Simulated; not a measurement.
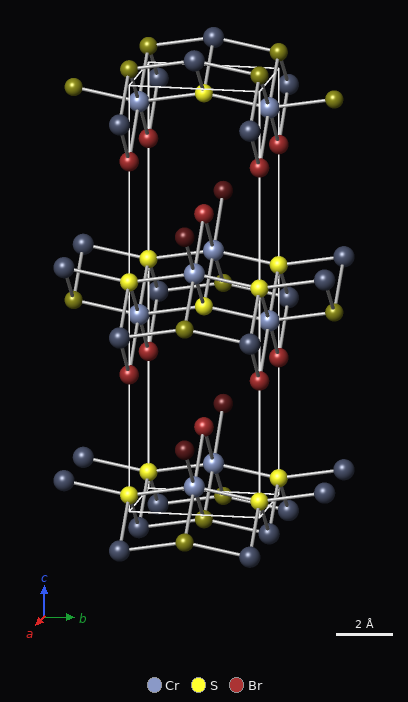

The input geometry (ball-and-stick view of the cell of the calculation, seen slightly off an axis; neighbours outside the cell are drawn fainter).

**Single-point calculation, with input and output: CrSBr**

CrSBr (12 atoms in the cell), computed with DFT PBE+U+D3(BJ), scalar-relativistic, plane waves, PAW, Ueff = 3.7 eV on Cr d, spin-polarised.

The structure derives from a Materials Project entry. Figures and captions count atoms from 1; the log counts them from 0 in places.

### Input
```yaml
crystal:
  lattice:
    - [3.5609443688, 0.0, 0.0]
    - [0.0, 4.7709228774, 0.0]
    - [0.0, 0.0, 15.7608029778]
  atoms:
    - { symbol: Cr, position: [0.5, 0.0, 0.4348123528], spin: 3.0 }
    - { symbol: Cr, position: [0.0, 0.5, 0.0651876472], spin: -3.0 }
    - { symbol: S, position: [0.5, 0.5, 0.4618441997] }
    - { symbol: S, position: [0.0, 0.0, 0.0381558003] }
    - { symbol: Br, position: [0.0, 0.0, 0.3213725729] }
    - { symbol: Br, position: [0.5, 0.5, 0.1786274271] }
    - { symbol: Cr, position: [0.5, 0.0, 0.9348123528], spin: -3.0 }
    - { symbol: Cr, position: [0.0, 0.5, 0.5651876472], spin: 3.0 }
    - { symbol: S, position: [0.5, 0.5, 0.9618441997] }
    - { symbol: S, position: [0.0, 0.0, 0.5381558003] }
    - { symbol: Br, position: [0.0, 0.0, 0.8213725729] }
    - { symbol: Br, position: [0.5, 0.5, 0.6786274271] }
basis:
  ecutwfc: 420
  ecutrho_ratio: 4
kpoints:
  mp_grid: { grid: [6, 4, 2] }
hamiltonian:
  xc: pbe
  hubbard: { sites: [{ species: Cr, l: d, u_eff: 3.7 }] }
  dispersion: d3bj
scf:
  occupations: { method: gaussian, width: 0.05 }
  lower_state_search: "off"
output:
  forces: true
  stress: true
  eigenvalues: true
  populations: true
  hubbard: { sites: [{ species: Cr, l: d }] }
magnetization:
  spin_polarized: true
checkpoint:
  read: start.run
  write: ck
  compress: false
  write_wavefunctions: false
  write_every: 100000
```

Command:
```bash
dft run input.yaml --threads 8 --pin off --max-ram 22528MiB --backend cpu --events-out ev --progress --plain --runs-dir out
```

### The program's output
```
Cr: projections on atomic orbitals take those of the free atom [Ne] 3s2 3p6 3d5 4s1, of charge +0.00 (hamiltonian.pseudopotentials.projection_atoms); the dataset's partial waves leave at most 7.0e-7 of an orbital's norm unspanned inside its sphere
S: projections on atomic orbitals take those of the free atom [Ne] 3s2 3p4, of charge +0.00 (hamiltonian.pseudopotentials.projection_atoms); the dataset's partial waves leave at most 1.6e-7 of an orbital's norm unspanned inside its sphere
Br: projections on atomic orbitals take those of the free atom [Ar 3d10] 4s2 4p5, of charge +0.00 (hamiltonian.pseudopotentials.projection_atoms); the dataset's partial waves leave at most 2.8e-6 of an orbital's norm unspanned inside its sphere
Engine: dft, aarch64-unknown-linux-gnu
Pseudopotentials: kind: paw
Pseudopotential: Cr, paw, valence charge 14, recommended cutoff 420 eV (normal), Cr.paw
Pseudopotential: S, paw, valence charge 6, recommended cutoff 420 eV (normal), S.paw
Pseudopotential: Br, paw, valence charge 7, recommended cutoff 420 eV (normal), Br.paw
Functional definition: PBE
  parameter kappa = 0.804
  parameter beta = 0.06672455060314922
  exchange = pbe_x(kappa = kappa, mu = beta*pi^2/3)
  correlation = pbe_c(beta = beta)
Crystal: 12 atoms, lattice volume = 267.760 Å³
Basis set: ecut = 420 eV, 5153 PW (Γ), exchange–correlation on 48×64×216 points (8 copies of the dense FFT grid, shifted against one another)
Bands: 72, of which v1, the nominal top of the filled ones, is band 54 counted from 1 (53 counted from 0)
Symmetry: 8 space group operations
Space group: Pmmn (ITA 59), of the structure as read, at distance tolerance 6.4e-5 Å
Magnetic group: BNS 59.413 (UNI 511), of the structure as read, at distance tolerance 6.4e-5 Å
k-points: 24 of 48
Non-local potential: Cr, projectors of the file, l = 0: 3, l = 1: 2, l = 2: 3, l = 3: 1
Non-local potential: S, projectors of the file, l = 0: 2, l = 1: 2, l = 2: 2
Non-local potential: Br, projectors of the file, l = 0: 2, l = 1: 2, l = 2: 2
PAW form: soft (Blöchl's): semilocal exchange-correlation on the pseudo side does not see the compensation charge
PAW one-centre angular grid: Cr, 590 points (default); XC on 64 Gauss nodes
PAW one-centre angular grid: S, 110 points (default); XC on 64 Gauss nodes
PAW one-centre angular grid: Br, 110 points (default); XC on 64 Gauss nodes
Initial density: read from a saved state, or passed on in memory by an earlier SCF of this step, an earlier step, the calling program or the single point that the run made first
Starting moments: Σ|m| = 12 μB on 4 of 12 sites; this step starts from the density that it was given
Initial wavefunctions: pseudopotential atomic-orbital guess
Functional: x = pbe(κ = 0.804, μ = 0.2195149727645171), c = pbe(β = 0.06672455060314922)
the translation (0, 0, 0.5) carries every atom to within crystal.symmetry.tolerance of an atom of its element with the starting moment reversed, but both spin channels are solved: the run starts from a saved state that isn't shown to keep it, or this solve from the single point that its walk made first
iter 1 solved again at ethr=1.86e-6 eV; its pass at ethr=3.10e-3 eV (dr2=2.00e-3 eV) is discarded
SCF iter   1: F=—  HF=-28256.718654 eV  |F-HF|=—  |Δ(HF+E_count)|=         —  Δρ=5.71e-4 (↑5.71e-4 ↓5.71e-4)  dr2=1.76e-3  dr2_m=3.10e-4  M=0.000 μB ∫|m|=15.233 μB  β_m=0.30  ethr=1.86e-6  ⟨swp⟩=3.7  Hψ=23794  notcnv=0
preconditioner: auto → Resta (q_TF=auto, 2.345 Å⁻¹)  ε∞=5.9  [insulator: Δε(μ)=0.615 eV  Ē_g=8.894 eV  σ=0.050 eV  W_gap=1.00  n_scr=62 (ndim 8)  ℏωp=19.8 eV  f_vac=0.072  D(μ)=0.00/eV (n_scr^D=0)  ε∞_Penn≈5.9]
spin=Collinear: Resta preconditioning applied to the charge; magnetization (m = ρ↑ − ρ↓) channel mixes plain (no charge-response kernel on spin).
SCF iter   2: F=—  HF=-28256.718772 eV  |F-HF|=—  |Δ(HF+E_count)|=   1.18e-4  Δρ=3.77e-4 (↑3.77e-4 ↓3.77e-4)  dr2=5.20e-4  dr2_m=1.60e-4  M=0.000 μB ∫|m|=15.232 μB  β_m=0.49  ethr=1.63e-6  ⟨swp⟩=1.3  Hψ=3503  notcnv=0
SCF iter   3: F=—  HF=-28256.719108 eV  |F-HF|=—  |Δ(HF+E_count)|=   3.37e-4  Δρ=2.44e-4 (↑2.44e-4 ↓2.44e-4)  dr2=2.76e-4  dr2_m=7.59e-5  M=0.000 μB ∫|m|=15.243 μB  β_m=0.52  ethr=4.81e-7  ⟨swp⟩=2.1  Hψ=4888  notcnv=0
SCF iter   4: F=—  HF=-28256.719239 eV  |F-HF|=—  |Δ(HF+E_count)|=   1.30e-4  Δρ=6.84e-5 (↑6.84e-5 ↓6.81e-5)  dr2=5.64e-6  dr2_m=8.87e-6  M=0.000 μB ∫|m|=15.249 μB  β_m=0.76  ethr=2.56e-7  ⟨swp⟩=2.0  Hψ=5038  notcnv=0
SCF iter   5: F=—  HF=-28256.719508 eV  |F-HF|=—  |Δ(HF+E_count)|=   2.70e-4  Δρ=2.31e-5 (↑2.14e-5 ↓2.31e-5)  dr2=1.03e-6  dr2_m=9.77e-7  M=0.000 μB ∫|m|=15.256 μB  β_m=0.87  ethr=5.22e-9  ⟨swp⟩=3.0  Hψ=6228  notcnv=0
SCF iter   6: F=—  HF=-28256.719510 eV  |F-HF|=—  |Δ(HF+E_count)|=   1.39e-6  Δρ=1.03e-5 (↑1.03e-5 ↓6.21e-6)  dr2=3.69e-7  dr2_m=9.78e-8  M=0.000 μB ∫|m|=15.258 μB  β_m=0.94  ethr=9.55e-10  ⟨swp⟩=2.0  Hψ=5786  notcnv=0
SCF iter   7: F=—  HF=-28256.719510 eV  |F-HF|=—  |Δ(HF+E_count)|=   1.25e-7  Δρ=8.37e-6 (↑3.55e-6 ↓8.37e-6)  dr2=3.56e-7  dr2_m=2.65e-8  M=0.000 μB ∫|m|=15.259 μB  β_m=0.70  ethr=3.42e-10  ⟨swp⟩=2.0  Hψ=5661  notcnv=0
SCF iter   8: F=-28256.719510 eV  HF=-28256.719510 eV  |F-HF|=1.62e-9  |Δ(HF+E_count)|=   5.31e-8  Δρ=1.80e-6 (↑1.80e-6 ↓9.10e-7)  dr2=8.55e-9  dr2_m=3.21e-9  M=0.000 μB ∫|m|=15.259 μB  ethr=9.26e-11  ⟨swp⟩=4.3  Hψ=13252  notcnv=0
SCF 1 converged in 8 iterations: F = -28256.719510 eV  dr2 = 8.55e-9
  greatest PAW one-centre occupation: 1.000 electrons in one spin orbital (limit 2), on the Cr atom at site 7 (counted from 0), in its partial waves of l = 0
SCF converged after 8 iterations
Magnetization: 0.0000 μB (54.0000 up, 54.0000 down)
Absolute magnetization: 15.2511 μB (∫|ρ↑−ρ↓|, with the PAW one-centre terms)
Spin contamination: 6.6995 ħ² per cell (⟨S²⟩ above its minimum at these occupations)
Per-site moments (μB) at R_I (Å): [(2.981177354591074, 0.9953986148482943), (-2.981171356726527, 0.9953986148482945), (-0.2352300159869826, 0.9953986148482945), (0.23522811858171006, 0.9953986148482945), (-0.07162177841604978, 1.0408311654592515), (0.0716209975685336, 1.0408311654592515), (-2.981171356726527, 0.9953986148482945), (2.981177354591074, 0.9953986148482945), (0.23522811858171008, 0.9953986148482945), (-0.23523001598698287, 0.9953986148482943), (0.07162099756853348, 1.0408311654592515), (-0.07162177841605, 1.0408311654592515)]
Free energy (F): -28256.719510 eV
Harris-Foulkes:  -28256.719510 eV  (|F-HF|=1.62e-9)
Internal energy: -28256.719510 eV  (E = F + TS)
E sigma→0 (E₀):  -28256.719510 eV
Fermi energy:    6.065553 eV
--- Per-component energies (eV) ---
  E_band       = -1330.652279
  E_kinetic    = 2323.807398
  E_local      = -12207.679967  (includes V_loc(G=0)·N_el)
  E_nonlocal   = 722.235816
  E_hartree    = 5175.411479
  E_xc         = -2000.015962
  E_vxc        = -1469.508541  (∫ρ·V_xc dr)
  E_hubbard    = 7.870620  (on-site DFT+U / exact-exchange correction)
  E_vhub       = -18.606595  (the Hubbard potential's part of the band-sum identity)
  E_paw        = -16176.002139  (= ΣΔE_a)
  E_vpaw       = -1031.717283  (= ΣTr[D̂ρ^β])
  E_aug_tail   = 0.001485  (compensation charges beyond the density's cutoff)
  E_ewald      = -6098.120296
  E_disp       = -4.227944  (pairwise vdW)
  E_smearing   = -0.000000  (= −TS)
  E_closure    = -0.000000  (closes the sum)
  Σ components = -28256.719510   (vs F -28256.719510, Δ=0.00e0)
--- Forces (eV/Å), atoms counted from 1 ---
  atom   1  Cr     0.00000000    -0.00000000    -0.00547560
  atom   2  Cr    -0.00000000    -0.00000000     0.00547081
  atom   3  S      0.00000000    -0.00000000    -0.00070350
  atom   4  S     -0.00000000     0.00000000     0.00071083
  atom   5  Br    -0.00000000    -0.00000000     0.00937671
  atom   6  Br     0.00000000     0.00000000    -0.00937911
  atom   7  Cr     0.00000000     0.00000000    -0.00547081
  atom   8  Cr    -0.00000000     0.00000000     0.00547560
  atom   9  S      0.00000000    -0.00000000    -0.00071083
  atom  10  S     -0.00000000     0.00000000     0.00070350
  atom  11  Br    -0.00000000    -0.00000000     0.00937911
  atom  12  Br     0.00000000     0.00000000    -0.00937671
  max |Σ_I F_I| component: 0.00e0 eV/Å
--- Stress (GPa, compression-positive) ---
        0.075033      -0.000000      -0.000000
       -0.000000      -0.026650      -0.000000
       -0.000000      -0.000000      -0.025466
  P = ⅓ Tr σ = 0.0076 GPa (0.076 kbar)
--- Band table (eV; the first three rows and the last of 48) ---
  k-point 0 ↑: bands = ["-66.9746", "-66.9736", "-63.6879", "-63.6864", "-38.3576", "-38.3485", "-38.3091", "-38.3022", "-38.2836", "-38.2792", "-35.1552", "-35.1438", "-35.0650", "-35.0563", "-35.0241", "-35.0187", "-8.7213", "-8.5904", "-8.4358", "-8.2502", "-7.3413", "-7.1869", "-5.7382", "-5.5905", "0.3880", "0.5873", "1.2328", "1.4437", "1.7739", "2.3599", "2.4468", "2.5170", "2.6968", "2.7831", "2.9825", "2.9849", "3.3237", "3.4251", "3.4284", "3.6395", "3.6688", "3.8761", "3.9816", "4.0814", "4.1163", "4.3681", "4.3855", "4.4578", "5.1817", "5.3641", "5.4682", "5.5054", "5.6278", "5.7714", "6.4258", "6.5978", "7.8637", "7.9384", "8.6183", "8.7346", "9.0310", "9.0533", "9.4536", "9.7797", "9.8239", "9.8853", "9.8958", "9.9203", "11.0777", "11.3450", "11.8967", "12.7240"]
  k-point 1 ↑: bands = ["-66.9746", "-66.9736", "-63.6879", "-63.6864", "-38.3576", "-38.3485", "-38.3091", "-38.3022", "-38.2836", "-38.2792", "-35.1552", "-35.1438", "-35.0650", "-35.0563", "-35.0241", "-35.0187", "-8.6831", "-8.6622", "-8.3377", "-8.3169", "-7.3343", "-7.1916", "-5.7382", "-5.5905", "0.3880", "0.5878", "1.2327", "1.4116", "1.8316", "2.3649", "2.4467", "2.5170", "2.6651", "2.7680", "2.9828", "2.9849", "3.3240", "3.4271", "3.4842", "3.6677", "3.7053", "3.7624", "3.8994", "3.9319", "4.2084", "4.2816", "4.5307", "4.8100", "4.9436", "5.2389", "5.5487", "5.5553", "5.6318", "5.7292", "6.4061", "6.6105", "7.8652", "7.9375", "8.6203", "8.7377", "9.0310", "9.0491", "9.4639", "9.7807", "9.8230", "9.8842", "9.8958", "9.9212", "11.1402", "11.6264", "11.8747", "11.9803"]
  k-point 2 ↑: bands = ["-66.9747", "-66.9740", "-63.6874", "-63.6863", "-38.3569", "-38.3504", "-38.3078", "-38.3030", "-38.2829", "-38.2799", "-35.1542", "-35.1463", "-35.0634", "-35.0573", "-35.0233", "-35.0194", "-8.6214", "-8.5323", "-8.3989", "-8.2891", "-7.1557", "-6.9946", "-5.9945", "-5.8262", "0.1160", "0.9838", "1.1107", "1.1726", "2.1369", "2.1707", "2.2200", "2.2830", "2.2876", "2.6557", "3.1392", "3.1503", "3.1974", "3.2757", "3.3532", "3.4670", "3.5671", "3.9533", "3.9540", "4.0222", "4.2013", "4.2960", "4.5141", "4.5350", "4.7051", "4.8842", "5.1195", "5.1726", "5.4646", "5.5493", "7.1921", "7.9230", "8.0157", "8.2041", "8.8080", "9.0124", "9.1526", "9.2807", "9.5554", "9.7037", "10.0716", "10.1752", "10.2896", "10.3352", "11.7981", "11.9185", "12.3842", "12.6508"]
  k-point 23 ↓: bands = ["-66.9737", "-66.9737", "-63.6861", "-63.6861", "-38.3530", "-38.3530", "-38.3036", "-38.3036", "-38.2957", "-38.2957", "-35.1496", "-35.1496", "-35.0577", "-35.0577", "-35.0392", "-35.0392", "-8.0677", "-8.0677", "-8.0264", "-8.0264", "-6.1500", "-6.1500", "-5.9761", "-5.9761", "-0.1527", "-0.1527", "0.7257", "0.7257", "1.7114", "1.7114", "2.0221", "2.0221", "2.2215", "2.2215", "2.5329", "2.5329", "2.8626", "2.8626", "3.0219", "3.0219", "3.3853", "3.3853", "3.6281", "3.6281", "3.8311", "3.8311", "3.9237", "3.9237", "3.9405", "3.9405", "4.5604", "4.5604", "4.7946", "4.7946", "7.7902", "7.7902", "8.4493", "8.4493", "9.2899", "9.2899", "9.7356", "9.7356", "9.8821", "9.8821", "10.2964", "10.2964", "10.4771", "10.4771", "12.4140", "12.4140", "12.6463", "12.6463"]
Occupation matrices written to [file]
--- Löwdin populations: 12 sites ---
  site symbol       q [e]    m [muB]
     0     Cr     13.1858     3.3957
     1     Cr     13.1858    -3.3957
     2      S      6.4099    -0.3518
     3      S      6.4099     0.3517
     4     Br      7.2428    -0.0859
     5     Br      7.2428     0.0859
     6     Cr     13.1858    -3.3957
     7     Cr     13.1858     3.3957
     8      S      6.4099     0.3517
     9      S      6.4099    -0.3518
    10     Br      7.2428     0.0859
    11     Br      7.2428    -0.0859
  spilling = 0.005982 (of n_electrons = 108.000000)
--- Occupation matrices: 4 shells (run DFT+U table (all-electron-ortho-atomic); ε = 5.24e-3) ---
  Cr0 d_3D: site group C2v (mm2)
  Cr0 d_3D up     Tr n = 3.9925  λ = 0.492 0.541 0.983 0.988 0.988  [x2-y2 0.75 A1(1.00) | xz 1.00 B1(1.00) | 3× yz 0.33 A1(0.33)]
  Cr0 d_3D dn     Tr n = 0.6491  λ = 0.056 0.058 0.058 0.236 0.241  [3× yz 0.33 A1(0.33) | x2-y2 0.77 A1(1.00) | xz 1.00 B1(1.00)]
  Cr1 d_3D: site group C2v (mm2)
  Cr1 d_3D up     Tr n = 0.6491  λ = 0.056 0.058 0.058 0.236 0.241  [3× yz 0.33 A1(0.33) | x2-y2 0.77 A1(1.00) | xz 1.00 B1(1.00)]
  Cr1 d_3D dn     Tr n = 3.9925  λ = 0.492 0.541 0.983 0.988 0.988  [x2-y2 0.75 A1(1.00) | xz 1.00 B1(1.00) | 3× yz 0.33 A1(0.33)]
  Cr6 d_3D: site group C2v (mm2)
  Cr6 d_3D up     Tr n = 0.6491  λ = 0.056 0.058 0.058 0.236 0.241  [3× yz 0.33 A1(0.33) | x2-y2 0.77 A1(1.00) | xz 1.00 B1(1.00)]
  Cr6 d_3D dn     Tr n = 3.9925  λ = 0.492 0.541 0.983 0.988 0.988  [x2-y2 0.75 A1(1.00) | xz 1.00 B1(1.00) | 3× yz 0.33 A1(0.33)]
  Cr7 d_3D: site group C2v (mm2)
  Cr7 d_3D up     Tr n = 3.9925  λ = 0.492 0.541 0.983 0.988 0.988  [x2-y2 0.75 A1(1.00) | xz 1.00 B1(1.00) | 3× yz 0.33 A1(0.33)]
  Cr7 d_3D dn     Tr n = 0.6491  λ = 0.056 0.058 0.058 0.236 0.241  [3× yz 0.33 A1(0.33) | x2-y2 0.77 A1(1.00) | xz 1.00 B1(1.00)]
  Tr n, λ and their labels are of the run-group-symmetrised matrices; stabiliser: 16 of 32 elements of G0×{1,Θ} (closed), max defect 6.2e-6 at τ = 1.1e-3
```

### File populations.tsv
```
# site	symbol	l	j	q_up	q_dn
# orbitals = lowdin
# n_electrons = 108.000000
# spilling = 0.005982
# projection_atom_Cr: [Ne] 3s2 3p6 3d5 4s1
# projection_atom_S: [Ne] 3s2 3p4
# projection_atom_Br: [Ar 3d10] 4s2 4p5
0	Cr	0_3S	-	0.997353	0.997659
0	Cr	0_4S	-	0.296517	0.242009
0	Cr	1_3P	-	2.997801	2.998521
0	Cr	2_3D	-	3.999085	0.656867
1	Cr	0_3S	-	0.997659	0.997353
1	Cr	0_4S	-	0.242009	0.296516
1	Cr	1_3P	-	2.998521	2.997801
1	Cr	2_3D	-	0.656862	3.999077
2	S	0_3S	-	0.867078	0.877314
2	S	1_3P	-	2.161987	2.503502
3	S	0_3S	-	0.877315	0.867078
3	S	1_3P	-	2.503505	2.161993
4	Br	0_4S	-	0.946750	0.941150
4	Br	1_4P	-	2.631703	2.723191
5	Br	0_4S	-	0.941150	0.946750
5	Br	1_4P	-	2.723193	2.631705
6	Cr	0_3S	-	0.997659	0.997353
6	Cr	0_4S	-	0.242009	0.296516
6	Cr	1_3P	-	2.998521	2.997801
6	Cr	2_3D	-	0.656862	3.999077
7	Cr	0_3S	-	0.997353	0.997659
7	Cr	0_4S	-	0.296517	0.242009
7	Cr	1_3P	-	2.997801	2.998521
7	Cr	2_3D	-	3.999085	0.656867
8	S	0_3S	-	0.877315	0.867078
8	S	1_3P	-	2.503505	2.161993
9	S	0_3S	-	0.867078	0.877314
9	S	1_3P	-	2.161987	2.503502
10	Br	0_4S	-	0.941150	0.946750
10	Br	1_4P	-	2.723193	2.631705
11	Br	0_4S	-	0.946750	0.941150
11	Br	1_4P	-	2.631703	2.723191
```

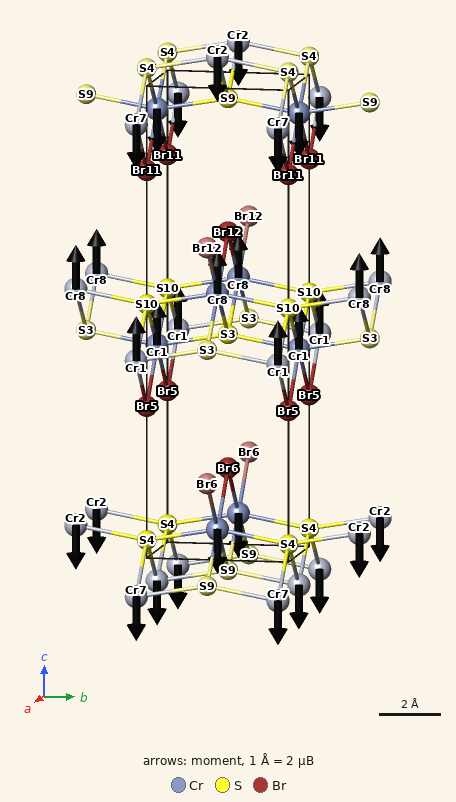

Magnetic moments of the sites as black arrows (ball-and-stick view of the cell of the calculation, seen slightly off an axis; neighbours outside the cell are drawn fainter; atoms are numbered from 1 in the order of the input); small moments hardly show. The run is collinear, so the axis drawn is arbitrary. Site moments: Cr1, Cr8 (2.98 μB); Cr2, Cr7 (−2.98 μB); S3, S10 (−0.24 μB); S4, S9 (0.24 μB); Br5, Br12 (−0.07 μB); Br6, Br11 (0.07 μB). They are counted near the atoms and needn't add up to the moment of the cell.

### Results in brief

```csv
quantity,value
outcome,converged
space group (tolerance 0.01 Å),Pmmn (59)
electrons treated,108
free energy,−28256.7195 eV
Fermi energy,6.066 eV
gap on the k-point mesh,0.59 eV
net moment of the cell,0.00 μB
integrated absolute moment,15.25 μB
pressure,0.01 GPa
largest force (length of the vector),0.009 eV/Å
hardware,"8 threads of Arm Neoverse V2, 24 GiB of memory available, shared host"
wall time,7.9 s (CPU time 60 s)
peak memory,1.7 GiB
```
